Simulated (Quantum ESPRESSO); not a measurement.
# Energy of AlNi along an even scaling of the cell

System: AlNi (Pm-3m, 2 atoms in the cell).
Method: Kohn-Sham DFT of a periodic cell, r2SCAN, SG15 PBE 1.2, spin-polarised (Quantum ESPRESSO 7.5).

The 7 runs differ only in the geometry, by an even scaling of the cell at fixed fractional positions. The structure derives from an entry of the Crystallography Open Database.

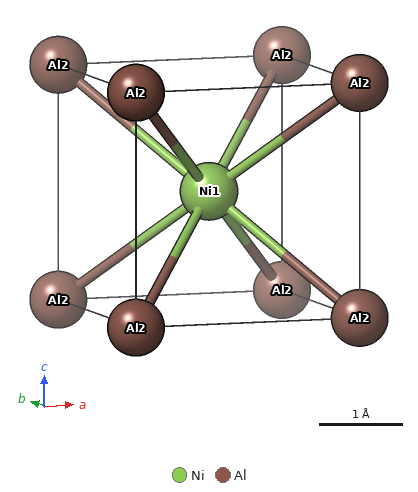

Figure 1. The structure of run 4 (ball-and-stick view of the cell of the calculation, seen slightly off an axis; atoms are numbered from 1 in the order of the input).

### Input of run 4
```
&CONTROL
  calculation = 'scf'
  prefix = 'pwscf'
  outdir = './tmp'
  pseudo_dir = './pseudo'
  tprnfor = .true.
  disk_io = 'nowf'
/
&SYSTEM
  ibrav = 0
  nat = 2
  ntyp = 2
  ecutwfc = 75
  nbnd = 25
  input_dft = 'r2scan'
  occupations = 'smearing'
  smearing = 'fd'
  degauss = 0.00367493
  nspin = 2
  starting_magnetization(1) = 0.0556
  starting_magnetization(2) = 0
  nosym = .true.
  nr1 = 32
  nr2 = 32
  nr3 = 32
/
&ELECTRONS
  conv_thr = 1d-08
  electron_maxstep = 120
  mixing_beta = 0.3
/
ATOMIC_SPECIES
Ni    58.6934 Ni_ONCV_PBE-1.2.upf
Al    26.9815 Al_ONCV_PBE-1.2.upf
CELL_PARAMETERS angstrom
   2.8810000000    0.0000000000    0.0000000000
   0.0000000000    2.8810000000    0.0000000000
   0.0000000000    0.0000000000    2.8810000000
ATOMIC_POSITIONS crystal
Ni     0.5000000000    0.5000000000    0.5000000000
Al     0.0000000000    0.0000000000    0.0000000000
K_POINTS automatic
4 4 4 0 0 0
```

Command:
```bash
OMP_NUM_THREADS=1 mpirun -n 2 pw.x -nk 2 -in pw.in > pw.out
```

Run 2 differs from it as follows:
```diff
-   2.8810000000    0.0000000000    0.0000000000
-   0.0000000000    2.8810000000    0.0000000000
-   0.0000000000    0.0000000000    2.8810000000
+   2.8420627945    0.0000000000    0.0000000000
+   0.0000000000    2.8420627945    0.0000000000
+   0.0000000000    0.0000000000    2.8420627945
```

### Results, with one run withheld

| run | volume per atom (Å³) | free energy per atom, from the lowest run given (meV) |
| --- | --- | --- |
| 1 | 11.239 | 12.92 |
| 2 | 11.478 | ? |
| 3 | 11.717 | 0.00 |
| 4 | 11.956 | 1.89 |
| 5 | 12.196 | 8.58 |
| 6 | 12.435 | 19.57 |
| 7 | 12.674 | 34.41 |

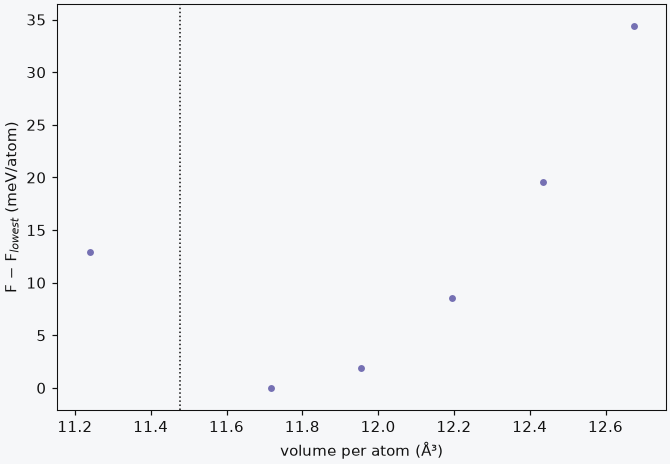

Figure 2. Free energy per atom of the runs given; the dotted line marks run 2.

Fit the runs given and predict run 2.

A cubic polynomial in V^(−2/3) (the Birch–Murnaghan form), fitted to the 6 runs given, misses them by at most 0.01 meV per atom. With x = V^(−2/3) − 0.19057 Å⁻², it reads F = 3.226 − 2228.7 x + 3.7904e+05 x² + 3.7143e+05 x³ (meV per atom). At run 2 it gives 3.48 meV per atom, and the run itself gives 3.47. The fit has its minimum at 11.749 Å³ per atom, where V d²F/dV² gives 174 GPa: the bulk modulus at this level, since symmetry fixes the shape and the positions.

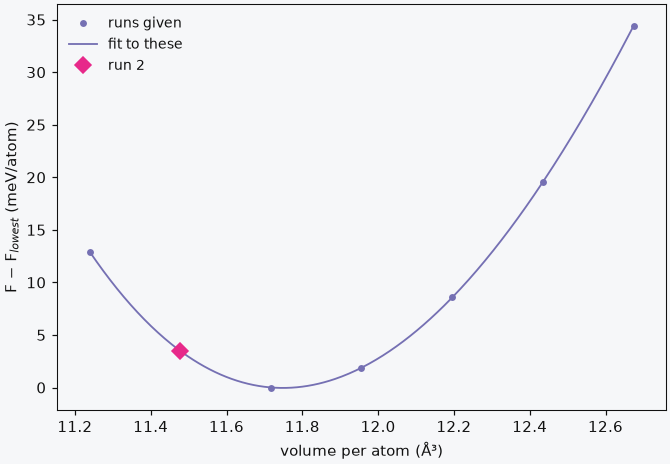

Figure 3. The fit and the withheld run.

### Some lines of the output (run 2)
```
[...]
     total energy              =    -446.90000167 Ry
     total energy              =    -446.91070882 Ry
     total energy              =    -446.91095425 Ry
     total energy              =    -446.91107146 Ry
     total energy              =    -446.91110298 Ry
     total energy              =    -446.91110813 Ry
     total energy              =    -446.91110873 Ry
     total energy              =    -446.91110888 Ry
     total energy              =    -446.91110887 Ry
     total energy              =    -446.91110906 Ry
     total energy              =    -446.91110907 Ry
     the Fermi energy is    17.2602 ev
!    total energy              =    -446.91110907 Ry
     The total energy is F=E-TS. E is the sum of the following terms:
```

Notes: Further notes kept with the run: potentials made for another functional. Notes on the run: SCF correction compared to forces is large. Points of doubt noted for this run: coarse mesh; potentials made for another functional. The k-point mesh is coarse for a cell of this size, so the results may not be converged.

Run times: 7 timed runs behind this (r2SCAN single point; inputs of 2 atoms) took 46 to 48 s of wall time each (median 47 s), on 2 MPI ranks of Arm Neoverse V2. The hosts were shared with other jobs.
